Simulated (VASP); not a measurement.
# CoO: the relaxed cell at several levels

Which functional gives the lattice of CoO as experiment finds it, and is a dearer one worth its cost? The levels: LDA, PBEsol, PBE, r2SCAN, PBE + D3(BJ), r2SCAN + rVV10, PBEsol + D3(BJ) and PBE + TS. The start is a cell from a database of measured crystal structures.

Calculated with VASP 6.6.1; LDA, DFT+U (Co d 4 eV), spin-polarised from a ferromagnetic start (one magnetic atom a cell); plane waves and PAW (Co, O), in the first sound run; inputs show where later runs differ.

## Step 1: Set-up

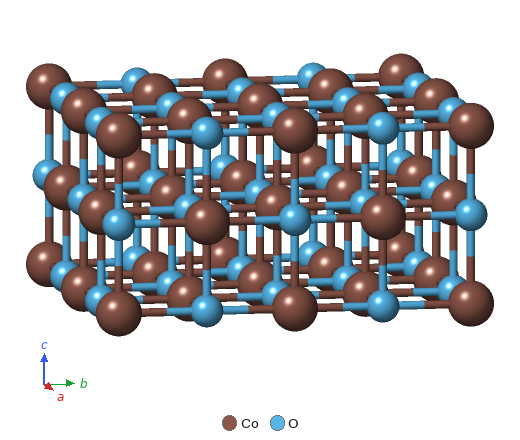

Start, viewed slightly off an axis; cobalt brown, oxygen blue. 2×2×1 cells are drawn. This picture shows the conventional cell, with its axes. Some periodic images of atoms are drawn too.

As a file:

```
Co O
1.0
     0.00000    2.13150    2.13150
     2.13150    0.00000    2.13150
     2.13150    2.13150    0.00000
Co O
1 1
Direct
  0.00000 0.00000 0.00000
  0.50000 0.50000 0.50000
```

## Step 2: Magnetic order: ferromagnetic

The properties of a magnet depend on its order, so a few collinear patterns are compared first on the cell as listed, beginning with all moments parallel. LDA, the lowest rung, knows the local density alone. A Hubbard U penalises fractional filling of the localised shell, which semilocal functionals favour.

Contents of INCAR:

```
SYSTEM = CoO
PREC = Accurate
ENCUT = 520
EDIFF = 1E-06
NELM = 100
ISMEAR = -1
SIGMA = 0.05
LREAL = .FALSE.
ALGO = Normal
GGA = CA
NBANDS = 16
ISPIN = 2
MAGMOM = 2 0
LDAU = .TRUE.
LDAUTYPE = 2
LDAUL = 2 -1
LDAUU = 4 0
LDAUJ = 0 0
LDAUPRINT = 1
LASPH = .TRUE.
LMAXMIX = 4
LORBIT = 11
LWAVE = .FALSE.
LCHARG = .FALSE.
KPAR = 4
ISIF = 2
```

Contents of POSCAR:

```
CoO
1.0
    0.0000000000      2.1315000000      2.1315000000
    2.1315000000      0.0000000000      2.1315000000
    2.1315000000      2.1315000000      0.0000000000
Co O
1 1
Direct
    0.0000000000      0.0000000000      0.0000000000
    0.5000000000      0.5000000000      0.5000000000
```

Contents of KPOINTS:

```
Automatic mesh
0
Gamma
9 9 9
0 0 0
```

PAW data sets: Co and O (PBE family, release 64).

The run is started by

```sh
mpirun -np 4 vasp_std
```

Numbers of over 12 decimals in the logs are rounded to 6 here.

Log:

```text
[banner, memory and clock lines left out]
running    4 mpi-ranks, on    1 nodes
 distrk:  each k-point on    1 cores,    4 groups
 distr:  one band on    1 cores,    1 groups

 POSCAR found type information on POSCAR CoO
 POSCAR found :  2 types and       2 ions
|                                                                             |
|               ----> ADVICE to this user running VASP <----                  |
|                                                                             |
|     You enforced a specific xc type in the INCAR file but a different       |
|     [... a line on the potential file left out ...]
|     I HOPE YOU KNOW WHAT YOU ARE DOING!                                     |
|                                                                             |

 LDA part: xc-table for (Slater(with rela. corr.)+CA(PZ))
 , standard interpolation
 POSCAR, INCAR and KPOINTS ok, starting setup
 FFT: planning ... GRIDC
 FFT: planning ... GRID_SOFT
 FFT: planning ... GRID
 WAVECAR not read
 entering main loop
       N       E                     dE             d eps       ncg     rms          rms(c)
DAV:   1     0.728729700836E+02    0.72873E+02   -0.67240E+03  2280   0.107E+03
DAV:   2    -0.980476008818E+01   -0.82678E+02   -0.71385E+02  2448   0.229E+02
DAV:   3    -0.139267354530E+02   -0.41220E+01   -0.40743E+01  2800   0.565E+01
DAV:   4    -0.139675253511E+02   -0.40790E-01   -0.40779E-01  2752   0.538E+00
DAV:   5    -0.139684682575E+02   -0.94291E-03   -0.94290E-03  2864   0.807E-01    0.168E+01
DAV:   6    -0.127696591340E+02    0.11988E+01   -0.14583E+01  2848   0.696E+01    0.183E+01
DAV:   7    -0.125033422850E+02    0.26632E+00   -0.27396E+00  2544   0.375E+01    0.814E+00
DAV:   8    -0.125294616581E+02   -0.26119E-01   -0.20208E-01  2656   0.575E+00    0.461E+00
DAV:   9    -0.125350654686E+02   -0.56038E-02   -0.79225E-02  3376   0.498E+00    0.805E-01
DAV:  10    -0.125324342193E+02    0.26312E-02   -0.16288E-02  2936   0.294E+00    0.158E-01
DAV:  11    -0.125324922326E+02   -0.58013E-04   -0.25726E-03  3168   0.743E-01    0.767E-02
DAV:  12    -0.125325383101E+02   -0.46078E-04   -0.21774E-04  2848   0.198E-01    0.362E-02
DAV:  13    -0.125325802605E+02   -0.41950E-04   -0.74608E-05  3032   0.129E-01    0.236E-02
DAV:  14    -0.125325790313E+02    0.12291E-05   -0.11355E-05  3072   0.590E-02    0.807E-03
DAV:  15    -0.125325785789E+02    0.45241E-06   -0.22910E-06  2296   0.148E-02
   1 F= -.12532579E+02 E0= -.12514899E+02  d E =-.353601E-01  mag=     2.9987
```

Wall time 12 s (4 MPI ranks of AMD EPYC 7R43, shared host); peak memory 0.42 GiB; 44 s of CPU time.

Lines that name or quote the potential files are left out of all logs, and their timing lines are given in words.

From OUTCAR (step 2):

```text
ion  position               nearest neighbor table
   1  0.000  0.000  0.000-   2 2.13   2 2.13   2 2.13   2 2.13   2 2.13   2 2.13
   2  0.500  0.500  0.500-   1 2.13   1 2.13   1 2.13   1 2.13   1 2.13   1 2.13

  LATTYP: Found a face centered cubic cell.
 ALAT       =     4.2630000000

 Subroutine GETGRP returns: Found 48 space group operations
 (whereof 48 operations were pure point group operations)

The static configuration has the point symmetry O_h .

 Found     35 irreducible k-points:

   k-points           NKPTS =     35   k-points in BZ     NKDIM =     35   number of bands    NBANDS=     16

   dimension x,y,z NGX =    24 NGY =   24 NGZ =   24
   dimension x,y,z NGXF=    48 NGYF=   48 NGZF=   48

   ENCUT  =  520.0 eV  38.22 Ry    6.18 a.u.   5.60  5.60  5.60*2*pi/ulx,y,z

   NELECT =      15.0000    total number of electrons

 k-points in reciprocal lattice and weights: Automatic mesh
   0.00000000  0.00000000  0.00000000       0.001
   0.11111111  0.00000000  0.00000000       0.011
   0.22222222  0.00000000  0.00000000       0.011
   0.33333333  0.00000000  0.00000000       0.011
   0.44444444  0.00000000  0.00000000       0.011
   0.11111111  0.11111111  0.00000000       0.008
   0.22222222  0.11111111  0.00000000       0.033
   0.33333333  0.11111111  0.00000000       0.033
   0.44444444  0.11111111  0.00000000       0.033
[...]
-0.33333333  0.44444444  0.11111111       0.033
  -0.33333333  0.44444444  0.22222222       0.033

atom =   1  type =  1  l = 2

 onsite density matrix

spin component  1

  0.9692  0.0000 -0.0000  0.0000 -0.0000
  0.0000  0.9692 -0.0000 -0.0000 -0.0000
 -0.0000 -0.0000  1.0147  0.0000  0.0000
  0.0000 -0.0000  0.0000  0.9692 -0.0000
 -0.0000 -0.0000  0.0000 -0.0000  1.0147

spin component  2

  0.6549  0.0000 -0.0000 -0.0000 -0.0000
  0.0000  0.6549  0.0000 -0.0000 -0.0000
 -0.0000  0.0000  0.1443  0.0000 -0.0000
 -0.0000 -0.0000  0.0000  0.6549  0.0000
 -0.0000 -0.0000 -0.0000  0.0000  0.1443

 occupancies and eigenvectors

  o =  0.1443  v =  0.0000  0.0000  0.0000  0.0000  0.0000  0.0000  0.0000  0.1859  0.0000  0.9826      0.0000  0.0000  0.0000  0.0000  0.0000  0.0000  0.0000  0.0000  0.0000  0.0000
  o =  0.1443  v =  0.0000  0.0000  0.0000  0.0000  0.0000  0.0000  0.0000 -0.9826  0.0000  0.1859      0.0000  0.0000  0.0000  0.0000  0.0000  0.0000  0.0000  0.0000  0.0000  0.0000
  o =  0.6549  v =  0.0000  0.0000  0.0000  0.0000  0.0000  1.0000  0.0000  0.0000  0.0000  0.0000      0.0000  0.0000  0.0000  0.0000  0.0000  0.0000  0.0000  0.0000  0.0000  0.0000
  o =  0.6549  v =  0.0000  0.0000  0.0000  0.0000  0.0000  0.0000  0.6833 -0.0000 -0.7301 -0.0000      0.0000  0.0000  0.0000  0.0000  0.0000  0.0000  0.0000  0.0000  0.0000  0.0000
  o =  0.6549  v =  0.0000  0.0000  0.0000  0.0000  0.0000  0.0000  0.7301  0.0000  0.6833 -0.0000      0.0000  0.0000  0.0000  0.0000  0.0000  0.0000  0.0000  0.0000  0.0000  0.0000
  o =  0.9692  v =  1.0000  0.0000  0.0000  0.0000  0.0000  0.0000  0.0000  0.0000  0.0000  0.0000      0.0000  0.0000  0.0000  0.0000  0.0000  0.0000  0.0000  0.0000  0.0000  0.0000
  o =  0.9692  v =  0.0000 -0.6394 -0.0000  0.7688  0.0000  0.0000  0.0000  0.0000  0.0000  0.0000      0.0000  0.0000  0.0000  0.0000  0.0000  0.0000  0.0000  0.0000  0.0000  0.0000
  o =  0.9692  v =  0.0000  0.7688  0.0000  0.6394 -0.0000  0.0000  0.0000  0.0000  0.0000  0.0000      0.0000  0.0000  0.0000  0.0000  0.0000  0.0000  0.0000  0.0000  0.0000  0.0000
  o =  1.0147  v =  0.0000  0.0000 -1.0000  0.0000 -0.0014  0.0000  0.0000  0.0000  0.0000  0.0000      0.0000  0.0000  0.0000  0.0000  0.0000  0.0000  0.0000  0.0000  0.0000  0.0000
  o =  1.0147  v =  0.0000  0.0000 -0.0014  0.0000  1.0000  0.0000  0.0000  0.0000  0.0000  0.0000      0.0000  0.0000  0.0000  0.0000  0.0000  0.0000  0.0000  0.0000  0.0000  0.0000

 average (electrostatic) potential at core
       1 -81.0045       2 -67.8375

 E-fermi :   6.9042

 spin component 1
 k-point     1 :       0.0000    0.0000    0.0000
  band No.  band energies     occupation
    ...
      5       2.5432      1.00000
      6       2.5432      1.00000
      7       4.5114      1.00000
      8       4.5114      1.00000
      9       4.5114      1.00000
     10       8.5157      0.00000
     11      24.1530      0.00000
     12      24.2869      0.00000
     13      24.2869      0.00000
     14      24.2869      0.00000
    ...

 k-point     2 :       0.1111    0.0000    0.0000
  band No.  band energies     occupation
    ...
      5       2.5925      1.00000
      6       2.5925      1.00000
      7       4.0475      1.00000
      8       4.9157      1.00000
      9       4.9157      1.00000
     10       9.3403      0.00000
     11      21.4840      0.00000
     12      24.0747      0.00000
     13      24.0747      0.00000
     14      26.1757      0.00000
    ...

 k-point     3 :       0.2222    0.0000    0.0000
  band No.  band energies     occupation
    ...
      5       2.7820      1.00000
      6       2.7820      1.00000
      7       3.7857      1.00000
      8       5.6604      1.00000
      9       5.6604      1.00000
     10      10.8268      0.00000
     11      19.0548      0.00000
     12      22.9563      0.00000
     13      22.9563      0.00000
     14      26.5443      0.00000
    ...

 k-point     4 :       0.3333    0.0000    0.0000
  band No.  band energies     occupation
    ...
      5       3.0140      1.00000
      6       3.0140      1.00000
      7       3.9286      1.00000
      8       6.3156      0.99999
      9       6.3156      0.99999
     10      11.9965      0.00000
     11      17.3820      0.00000
     12      21.5909      0.00000
     13      21.5909      0.00000
     14      26.6764      0.00000
    ...

 k-point     5 :       0.4444    0.0000    0.0000
  band No.  band energies     occupation
    ...
      5       3.1709      1.00000
      6       3.1709      1.00000
      7       4.1117      1.00000
      8       6.6922      0.98579
      9       6.6922      0.98579
     10      12.4215      0.00000
     11      16.7345      0.00000
     12      20.7749      0.00000
     13      20.7749      0.00000
     14      26.9165      0.00000
    ...

 k-point     6 :       0.1111    0.1111    0.0000
  band No.  band energies     occupation
    ...
      5       2.4577      1.00000
      6       2.4577      1.00000
      7       4.5783      1.00000
      8       4.6026      1.00000
      9       4.6026      1.00000
     10       9.6500      0.00000
     11      21.5713      0.00000
     12      23.5975      0.00000
     13      23.5975      0.00000
     14      24.8064      0.00000
    ...

  Total       -2.2614690     -2.2614690     -2.2614690      0.0000000      0.0000000     -0.0000000
  in kB     -187.0747675   -187.0747675   -187.0747675      0.0000000      0.0000000     -0.0000000
  external PRESSURE =    -187.0747675 kB  Pullay stress =       0.0000000 kB

  energy-cutoff  :      520.00
  volume of cell :       19.37
      direct lattice vectors                 reciprocal lattice vectors
     0.000000000  2.131500000  2.131500000    -0.234576589  0.234576589  0.234576589
     2.131500000  0.000000000  2.131500000     0.234576589 -0.234576589  0.234576589
     2.131500000  2.131500000  0.000000000     0.234576589  0.234576589 -0.234576589

 POSITION                                       TOTAL-FORCE (eV/Angst)
 -----------------------------------------------------------------------------------
      0.00000      0.00000      0.00000         0.000000      0.000000      0.000000
      2.13150      2.13150      2.13150        -0.000000     -0.000000     -0.000000
 -----------------------------------------------------------------------------------
    total drift:                                0.000000     -0.000000     -0.000000

  FREE ENERGIE OF THE ION-ELECTRON SYSTEM (eV)
  ---------------------------------------------------
  free  energy   TOTEN  =       -12.5325785789 eV

  energy  without entropy=      -12.4972184751  energy(sigma->0) =      -12.51489853

 total charge
# of ion       s       p       d       tot
------------------------------------------
    1        0.299   0.365   7.165   7.829
    2        1.537   3.415   0.000   4.952
--------------------------------------------------
tot          1.837   3.780   7.165  12.782

 magnetization (x)
# of ion       s       p       d       tot
------------------------------------------
    1        0.018   0.018   2.682   2.718
    2        0.023   0.238   0.000   0.261
--------------------------------------------------
tot          0.042   0.256   2.682   2.979

[... 6 further parts left out ...]
```

The k-mesh is coarse for a metal. The PAW data sets were made with PBE, though LDA sets exist; this is a small mismatch. At this level the cell is under a tension of 18.7 GPa, so at these settings it is away from equilibrium.

This step gave:

```yaml
scf_cycles: 15
electrons: 15
bands: 16
irreducible_k_points: 35
symmetry_operations: 48
free_energy_toten: -12.53 eV
energy_at_zero_smearing: -12.51 eV
fermi_energy: 6.904 eV
pressure: -18.71 GPa
moment_of_the_cell_from_the_last_line_of_the_log: 2.999 μB
metallic: yes
```

Spin moment in the PAW sphere by atom:

| atom | spin moment in the PAW sphere (μB) |
| --- | --- |
| Co1 | 2.72 |
| O2 | 0.26 |

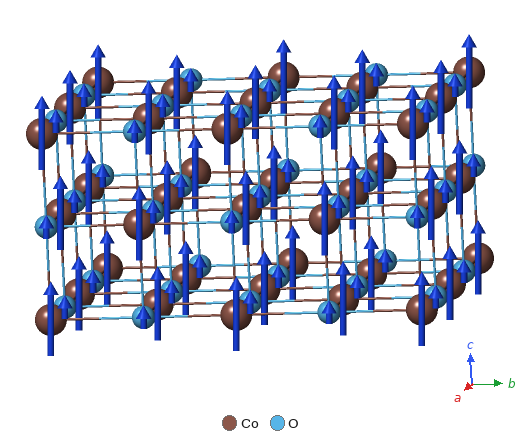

Spin moment in the PAW sphere as arrows, the longest 2.72 μB. Up and down stand for the sign. Arrows give size and sign along the axis of quantisation, drawn up and down the page. Each arrow also spans its atom, so small moments look longer than they are. 2×2×1 conventional cells are drawn. Some periodic images of atoms are drawn too.

The run ends ferromagnetic with a largest moment of 2.72 μB, and the mesh shows no gap.

(Part 1 of 7 ends here.)

[Lines on the potential files, build, host, timing and source positions are cut from VASP's logs without a mark.]

[Logs are printed without paths, hosts, clocks, repeated set-up lines and the standing remarks that a program may print on its own settings, such as how far it seeks lower states.]

[Hosts, paths, dates, database ids (printed as entryN), source tags and the programs' standing remarks are cut or masked in the printed files.]

[A measured line is paired with the nearest computed mode of its activity, which favours agreement.]

[In band tables of VASP the shares of atoms and orbitals are scaled to a sum of 1 inside the atoms' spheres.]
